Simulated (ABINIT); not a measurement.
## Completion of the band sum in GW: BAs (F-43m)

Can a closure trick stand in for empty bands in GW on BAs (F-43m)?

Main program and level: ABINIT 10.8.3; PBE and many-body steps on it, plane waves.

## Step 1: Set-up

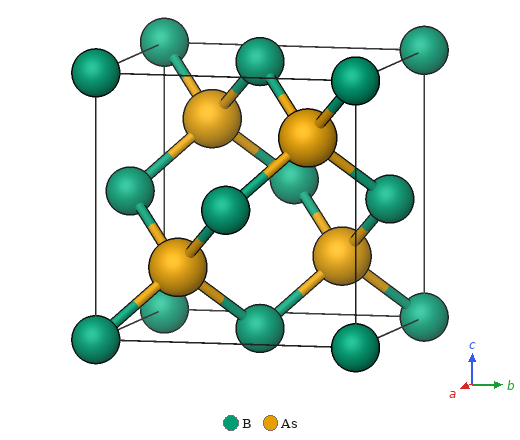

The cell as given, slightly off an axis (boron teal, arsenic orange). This picture shows the conventional cell, with its axes. Bonds to atoms that aren't drawn are left out. Some periodic images of atoms are drawn too.

Coordinates:

```cif
data_structure
_symmetry_space_group_name_H-M 'P 1'
_symmetry_Int_Tables_number 1
_cell_length_a 3.3778
_cell_length_b 3.3778
_cell_length_c 3.3778
_cell_angle_alpha 60.000
_cell_angle_beta 60.000
_cell_angle_gamma 60.000
_cell_volume 27.25
loop_
_atom_site_label
_atom_site_type_symbol
_atom_site_fract_x
_atom_site_fract_y
_atom_site_fract_z
_atom_site_occupancy
B1 B 0.00000 0.00000 0.00000 1
As2 As 0.25000 0.25000 0.25000 1
```

The cell and positions come from the Crystallography Open Database and are kept as given unless a step says otherwise.

## Step 2: Empty states on the mesh, 6×6×6 mesh, 134 bands

This step: ABINIT 10.8.3; DFT, PBE, plane waves, norm-conserving pseudopotentials.

The sums over transitions need many empty states on a uniform mesh; this step solves for them.

The input, run.abi:

```
acell 3*1.0 Angstrom
rprim 
  -0.000000000000 2.388500000000 2.388500000000
  2.388500000000 -0.000000000000 2.388500000000
  2.388500000000 2.388500000000 -0.000000000000
ntypat 2
znucl 5 33
natom 2
typat 1 2
xred 
  0.000000000000 0.000000000000 0.000000000000
  0.250000000000 0.250000000000 0.250000000000
pp_dirpath "pseudos"
pseudos "B.upf, As.upf"
ecut 44
ngkpt 6 6 6
nshiftk 1
shiftk 0 0 0
kptopt 1
chksymbreak 0
irdden 1
istwfk *1
nband 134
prtvol 0
optdriver 6
gwr_task "HDIAGO"
paral_kgb 0
occopt 1
indata_prefix "in"
outdata_prefix "out"
tmpdata_prefix "tmp"
```

Started as:

```bash
OMP_NUM_THREADS=1 mpirun -n 8 abinit run.abi > log
```

What it wrote:

```text
.Version 10.8.3 of ABINIT. v10.8.2 released Aug 2026.

 Symmetries : space group F-4 3 m (#216); Bravais cF (face-center cubic)
[... echo of the input left out ...]
== DATASET  1 ==================================================================
-   mpi_nproc: 8, omp_nthreads: 1 (-1 if OMP is not activated)

--- !DatasetInfo
iteration_state: {dtset: 1, }
dimensions: {natom: 2, nkpt: 16, mband: 134, nsppol: 1, nspinor: 1, nspden: 1, mpw: 2637, }
cutoff_energies: {ecut:  44.0, pawecutdg:  -1.0, }
[...]
Indirect band gap semiconductor
 Fundamental gap:     1.293 (eV)
   VBM:     7.999 (eV) at k: [ 0.0000E+00,  0.0000E+00,  0.0000E+00]
   CBM:     9.292 (eV) at k: [ 3.3333E-01,  3.3333E-01,  0.0000E+00]
 Direct gap:         3.289 (eV) at k: [ 0.0000E+00,  0.0000E+00,  0.0000E+00]

== END DATASET(S) ==============================================================
================================================================================

 -outvars: echo values of variables after computation  --------
           etotal      0.0000000000E+00
            nband         134
             nkpt          16
          spgroup         216
 [... the other variables as echoed above ...]

 Calculation completed.
```

The job ended after 64 s (8 MPI ranks of Arm Neoverse N1, shared host; peak memory 3.3 GiB).

Numbers from this step:

```yaml
gap: 1.293 eV
k_of_the_valence_top: 0, 0, 0
k_of_the_conduction_bottom: 0.3333, 0.3333, 0
least_direct_gap: 3.289 eV
k_points_computed: 16
lowest_point_of_the_top_converged_band_above_the_valence_top: 134.0405 eV
```

On this mesh the gap is 1.293 eV.

The density comes from a self-consistent run that is not shown.

## Step 3: Screening, 6×6×6 mesh, 126 bands, screening to 228.6 eV

The RPA dielectric matrix is built and inverted for each q.

This step: RPA screening on PBE, plane waves, norm-conserving pseudopotentials.

Edit run.abi of step 2 so:

```diff
@@ -20,10 +20,11 @@
 chksymbreak 0
-irdden 1
 istwfk *1
-nband 134
-prtvol 0
-optdriver 6
-gwr_task "HDIAGO"
-paral_kgb 0
 occopt 1
+irdwfk 1
+optdriver 3
+nband 126
+ecuteps 8.4
+inclvkb 2
+awtr 1
+symchi 1
 indata_prefix "in"
```

What it wrote:

```text
.Version 10.8.3 of ABINIT. v10.8.2 released Aug 2026.

 Symmetries : space group F-4 3 m (#216); Bravais cF (face-center cubic)
[... echo of the input left out ...]
== DATASET  1 ==================================================================
-   mpi_nproc: 8, omp_nthreads: 1 (-1 if OMP is not activated)

--- !DatasetInfo
iteration_state: {dtset: 1, }
dimensions: {natom: 2, nkpt: 16, mband: 126, nsppol: 1, nspinor: 1, nspden: 1, mpw: 2637, }
cutoff_energies: {ecut:  44.0, pawecutdg:  -1.0, }
electrons: {nelect:   2.60000000E+01, charge:   0.00000000E+00, occopt:   1.00000000E+00, tsmear:   1.00000000E-02, }

 SCREENING: Calculation of the susceptibility and dielectric matrices

 Based on a program developped by R.W. Godby, V. Olevano, G. Onida, and L. Reining.
 Incorporated in ABINIT by V. Olevano, G.-M. Rignanese, and M. Torrent.
.Using double precision arithmetic ; gwpc =  8

[... cell and pseudopotentials left out ...]
--------------------------------------------------------------------------------

 ==== K-mesh for the wavefunctions ====
 Number of points in the irreducible wedge :    16
[... list of points left out ...]
 Together with 24 symmetry operations and time-reversal symmetry
 yields   216 points in the full Brillouin Zone.

 ==== Q-mesh for the screening function ====
 Number of points in the irreducible wedge :    16
[... list of points left out ...]
 Together with 24 symmetry operations and time-reversal symmetry
 yields   216 points in the full Brillouin Zone.

 setmesh: FFT mesh size selected  =    27x   27x   27
          total number of points  =        19683

 vcoul_init : cutoff-mode = AUXILIARY_FUNCTION
 q-points for optical limit:   1
     1)      0.000010    0.000020    0.000030

- screening: taking advantage of time-reversal symmetry
- Maximum band index for partially occupied states nbvw = 13
- Remaining bands to be divided among processors   nbcw = 113
- Number of bands treated by each node ~14

 Number of electrons calculated from density =   26.0000; Expected =   26.0000
 average of density, n =  0.141374
 r_s =    1.1908
 omega_plasma =   36.2695 [eV]

 calculating chi0 at frequencies [eV] :
  1    0.000000E+00    0.000000E+00
  2    0.000000E+00    3.626946E+01

--------------------------------------------------------------------------------
  q-point number  1        q = ( 0.000000, 0.000000, 0.000000) [r.l.u.]
--------------------------------------------------------------------------------
[... chi0 elements left out ...]
 For q-point:  0.000010 0.000020 0.000030
  dielectric constant =  10.5092
  dielectric constant without local fields =  11.5110

  Average fulfillment of the sum rule on Im[epsilon] for q-point    1 :     54.04  [%]
[... wings left out ...]
  q-point number  2        q = ( 0.166667, 0.000000, 0.000000) [r.l.u.]
--------------------------------------------------------------------------------
[... chi0 elements left out ...]
  Average fulfillment of the sum rule on Im[epsilon] for q-point    2 :     63.69  [%]

 [... 14 further q-points ...]
```

Run time: 6.8 min. Hardware: 8 MPI ranks; peak memory 1.9 GiB; 55 min of CPU time.

Numbers from this step:

```yaml
eps_infinity_with_local_fields_on_this_mesh_along_the_program_s_q_direction: 10.51
the_same_without_local_fields: 11.51
plasma_frequency: 36.27 eV
plane_waves_in_the_screening_matrix: 181
```

Local fields lower ε∞ by 9 %.

## Step 4: 126 bands

The self-energy is evaluated for the states that the input lists, and the levels follow from it, in one-shot runs by the linearised quasiparticle equation.

This step: G0W0 on PBE, plane waves, norm-conserving pseudopotentials.

Edit run.abi of step 3 so:

```diff
@@ -23,8 +23,17 @@
 irdwfk 1
-optdriver 3
+optdriver 4
 nband 126
+gwcalctyp 0
+ecutsigx 44
+symsigma 1
+nkptgw 2
+kptgw 
+  0.0000000000 0.0000000000 0.0000000000
+  0.3333333333 0.3333333333 0.0000000000
+bdgw 
+  11 16
+  12 15
 ecuteps 8.4
-inclvkb 2
-awtr 1
-symchi 1
+irdscr 1
+ppmodel 1
 indata_prefix "in"
```

What it wrote:

```text
.Version 10.8.3 of ABINIT. v10.8.2 released Aug 2026.

 Symmetries : space group F-4 3 m (#216); Bravais cF (face-center cubic)
[... echo of the input left out ...]
== DATASET  1 ==================================================================
-   mpi_nproc: 8, omp_nthreads: 1 (-1 if OMP is not activated)

--- !DatasetInfo
iteration_state: {dtset: 1, }
dimensions: {natom: 2, nkpt: 16, mband: 126, nsppol: 1, nspinor: 1, nspden: 1, mpw: 2637, }
cutoff_energies: {ecut:  44.0, pawecutdg:  -1.0, }
electrons: {nelect:   2.60000000E+01, charge:   0.00000000E+00, occopt:   1.00000000E+00, tsmear:   1.00000000E-02, }

 SIGMA: Calculation of the GW corrections

 Based on a program developped by R.W. Godby, V. Olevano, G. Onida, and L. Reining.
 Incorporated in ABINIT by V. Olevano, G.-M. Rignanese, and M. Torrent.
.Using double precision arithmetic ; gwpc =  8

[... cell and pseudopotentials left out ...]
--------------------------------------------------------------------------------

 ==== K-mesh for the wavefunctions ====
 Number of points in the irreducible wedge :    16
[... list of points left out ...]
 Together with 24 symmetry operations and time-reversal symmetry
 yields   216 points in the full Brillouin Zone.

 ==== Q-mesh for screening function ====
 Number of points in the irreducible wedge :    16
[... list of points left out ...]
 Together with 24 symmetry operations and time-reversal symmetry
 yields   216 points in the full Brillouin Zone.

 vcoul_init : cutoff-mode = AUXILIARY_FUNCTION
 q-points for optical limit:   1
     1)      0.000010    0.000020    0.000030
 setmesh: FFT mesh size selected  =    40x   40x   40
          total number of points  =        64000

 Number of electrons calculated from density =   26.0000; Expected =   26.0000
 average of density, n =  0.141374
 r_s =    1.1908
 omega_plasma =   36.2695 [eV]

 === KS Band Gaps ===
  >>>> For spin  1
   Minimum direct gap =   3.2894 [eV], located at k-point      :   0.0000  0.0000  0.0000
   Fundamental gap    =   1.2928 [eV], Top of valence bands at :   0.0000  0.0000  0.0000
                                       Bottom of conduction at :   0.3333  0.3333  0.0000
 SIGMA fundamental parameters:
 PLASMON POLE MODEL  1
 number of plane-waves for SigmaX                 2637
 number of plane-waves for SigmaC and W            181
 number of plane-waves for wavefunctions          2637
 number of bands                                   126
 number of independent spin polarizations            1
 number of spinorial components                      1
 number of k-points in IBZ                          16
 number of q-points in IBZ                          16
 number of symmetry operations                      24
 number of k-points in BZ                          216
 number of q-points in BZ                          216
 number of frequencies for dSigma/dE                 9
 frequency step for dSigma/dE [eV]                0.25
 number of omega for Sigma on real axis              0
 max omega for Sigma on real axis  [eV]           0.00
 zcut for avoiding poles [eV]                     0.10

 EPSILON^-1 parameters (SCR file):
 dimension of the eps^-1 matrix on file            181
 dimension of the eps^-1 matrix used               181
 number of plane-waves for wavefunctions          2637
 number of bands                                   126
 number of q-points in IBZ                          16
 number of frequencies                               2
 number of real frequencies                          1
 number of imag frequencies                          1

 matrix elements of self-energy operator (all in [eV])

 Perturbative Calculation

--- !SelfEnergy_ee
iteration_state: {dtset: 1, }
kpoint     : [   0.000,    0.000,    0.000, ]
spin       : 1
KS_gap     :    3.289
QP_gap     :    4.140
Delta_QP_KS:    0.850
data: !SigmaeeData |
     Band     E0 <VxcDFT>   SigX SigC(E0)      Z dSigC/dE  Sig(E)    E-E0       E
       11   7.999 -14.188 -15.543   0.638   0.807  -0.238 -14.767  -0.579   7.420
       12   7.999 -14.188 -15.543   0.638   0.807  -0.238 -14.767  -0.579   7.420
       13   7.999 -14.188 -15.543   0.638   0.807  -0.238 -14.767  -0.579   7.420
       14  11.288 -13.053  -8.369  -4.348   0.810  -0.234 -12.781   0.272  11.560
       15  11.288 -13.053  -8.369  -4.348   0.810  -0.234 -12.781   0.272  11.560
       16  11.288 -13.053  -8.369  -4.348   0.810  -0.234 -12.781   0.272  11.560

--- !SelfEnergy_ee
iteration_state: {dtset: 1, }
kpoint     : [   0.333,    0.333,    0.000, ]
spin       : 1
KS_gap     :    4.744
QP_gap     :    5.554
Delta_QP_KS:    0.810
data: !SigmaeeData |
     Band     E0 <VxcDFT>   SigX SigC(E0)      Z dSigC/dE  Sig(E)    E-E0       E
       12   4.547 -13.197 -16.027   1.843   0.797  -0.255 -13.983  -0.786   3.761
       13   4.547 -13.197 -16.027   1.843   0.797  -0.255 -13.983  -0.786   3.761
       14   9.292 -11.657  -7.564  -4.064   0.817  -0.224 -11.633   0.024   9.315
       15  11.154 -11.166  -6.440  -4.661   0.816  -0.225 -11.113   0.052  11.206

== END DATASET(S) ==============================================================
================================================================================

 -outvars: echo values of variables after computation  --------
           etotal      0.0000000000E+00
            nband         126
             nkpt          16
          spgroup         216
 [... the other variables as echoed above ...]

 Calculation completed.
```

It took 21 s on 8 MPI ranks; peak memory 1.6 GiB.

Numbers from this step:

```
G0W0 gap on the points computed              : 1.895 eV
starting gap on the mesh                     : 1.293 eV
k of the valence top                         : 0, 0, 0
k of the conduction bottom                   : 0.3333, 0.3333, 0
Z at the valence top                         : 0.807
Z at the conduction bottom                   : 0.817
least direct G0W0 gap on the computed points : 4.140 eV
```

The gap on the mesh goes from 1.29 eV to 1.89 eV, a correction of +0.60 eV.

## Step 5: Screening, 6×6×6 mesh, 23 bands, screening to 228.6 eV

This step: RPA screening on PBE, plane waves, norm-conserving pseudopotentials.

Edit run.abi of step 4 so:

```diff
@@ -23,17 +23,8 @@
 irdwfk 1
-optdriver 4
-nband 126
-gwcalctyp 0
-ecutsigx 44
-symsigma 1
-nkptgw 2
-kptgw 
-  0.0000000000 0.0000000000 0.0000000000
-  0.3333333333 0.3333333333 0.0000000000
-bdgw 
-  11 16
-  12 15
+optdriver 3
+nband 23
 ecuteps 8.4
-irdscr 1
-ppmodel 1
+inclvkb 2
+awtr 1
+symchi 1
 indata_prefix "in"
```

What it wrote:

```text
.Version 10.8.3 of ABINIT. v10.8.2 released Aug 2026.

 Symmetries : space group F-4 3 m (#216); Bravais cF (face-center cubic)
[... echo of the input left out ...]
== DATASET  1 ==================================================================
-   mpi_nproc: 8, omp_nthreads: 1 (-1 if OMP is not activated)

--- !DatasetInfo
iteration_state: {dtset: 1, }
dimensions: {natom: 2, nkpt: 16, mband: 23, nsppol: 1, nspinor: 1, nspden: 1, mpw: 2637, }
cutoff_energies: {ecut:  44.0, pawecutdg:  -1.0, }
electrons: {nelect:   2.60000000E+01, charge:   0.00000000E+00, occopt:   1.00000000E+00, tsmear:   1.00000000E-02, }

 SCREENING: Calculation of the susceptibility and dielectric matrices

 Based on a program developped by R.W. Godby, V. Olevano, G. Onida, and L. Reining.
 Incorporated in ABINIT by V. Olevano, G.-M. Rignanese, and M. Torrent.
.Using double precision arithmetic ; gwpc =  8

[... cell and pseudopotentials left out ...]
--------------------------------------------------------------------------------

 ==== K-mesh for the wavefunctions ====
 Number of points in the irreducible wedge :    16
[... list of points left out ...]
 Together with 24 symmetry operations and time-reversal symmetry
 yields   216 points in the full Brillouin Zone.

 ==== Q-mesh for the screening function ====
 Number of points in the irreducible wedge :    16
[... list of points left out ...]
 Together with 24 symmetry operations and time-reversal symmetry
 yields   216 points in the full Brillouin Zone.

 setmesh: FFT mesh size selected  =    27x   27x   27
          total number of points  =        19683

 vcoul_init : cutoff-mode = AUXILIARY_FUNCTION
 q-points for optical limit:   1
     1)      0.000010    0.000020    0.000030

- screening: taking advantage of time-reversal symmetry
- Maximum band index for partially occupied states nbvw = 13
- Remaining bands to be divided among processors   nbcw = 10
- Number of bands treated by each node ~1

 Number of electrons calculated from density =   26.0000; Expected =   26.0000
 average of density, n =  0.141374
 r_s =    1.1908
 omega_plasma =   36.2695 [eV]

 calculating chi0 at frequencies [eV] :
  1    0.000000E+00    0.000000E+00
  2    0.000000E+00    3.626946E+01

--------------------------------------------------------------------------------
  q-point number  1        q = ( 0.000000, 0.000000, 0.000000) [r.l.u.]
--------------------------------------------------------------------------------
[... chi0 elements left out ...]
 For q-point:  0.000010 0.000020 0.000030
  dielectric constant =  10.3963
  dielectric constant without local fields =  11.4593

  Average fulfillment of the sum rule on Im[epsilon] for q-point    1 :     10.72  [%]
[... wings left out ...]
  q-point number  2        q = ( 0.166667, 0.000000, 0.000000) [r.l.u.]
--------------------------------------------------------------------------------
[... chi0 elements left out ...]
  Average fulfillment of the sum rule on Im[epsilon] for q-point    2 :     29.01  [%]

 [... 14 further q-points ...]
```

Wall time 42 s (8 MPI ranks); peak memory 1.3 GiB.

This step gave:

```
ε∞ with local fields, on this mesh, along the program's q direction : 10.40
the same without local fields                                       : 11.46
plasma frequency                                                    : 36.27 eV
plane waves in the screening matrix                                 : 181
```

(Continued in part 2 of 2.)

[Paths, hosts, dates, memory and timing lines, banners, echoed tables and standing remarks are left out of the program output.]

[Logs are printed without paths, hosts, clocks, repeated set-up lines and the standing remarks that a program may print on its own settings, such as how far it seeks lower states.]

[Runs of the session that timed out or met a known fault of the program may be left out.]

[Hosts, paths, dates, database ids (printed as entryN), source tags and the programs' standing remarks are cut or masked in the printed files.]

[G0W0 gaps are taken among the corrected bands and points alone; a level outside them can change the order at an edge.]

[Where the unnamed code stands beside ABINIT at settings called matched, ABINIT's density can come from a denser mesh and the files from another edition; pairs whose starting gaps differed by over 0.03 eV were left out, so agreement reads better than it is.]
